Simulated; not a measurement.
# Relaxation around Ca on the La site in LaVO₄

Ca on the La site in LaVO₄, a crystal with space group I4₁/amd: neutral, in a supercell of 24 atoms whose total spin moment was set to 1 μB. The atoms were relaxed with LDA.

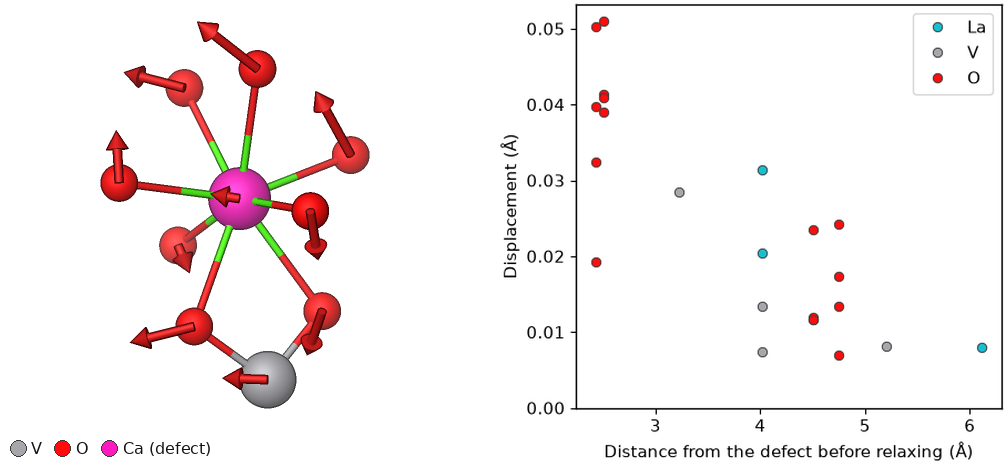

Left: the surroundings of the defect before relaxing, with arrows 29 times as long as the displacements. Right: how far each other atom moves.

The nearest neighbours of the Ca atom are eight O. Their distance from it stays at 2.48 Å. Most of their motion is sideways. The largest displacement of another atom is 0.05 Å; beyond 3.2 Å, half the shortest distance between a defect and its periodic image, no atom moves by more than 0.04 Å.

The run (relaxation of atoms, LDA, spin-polarised, CaLa3V4O16, 24 atoms, k-mesh 1×1×1, cutoff 420 eV) took 14 s on 8 threads of Arm Neoverse V2, shared host.
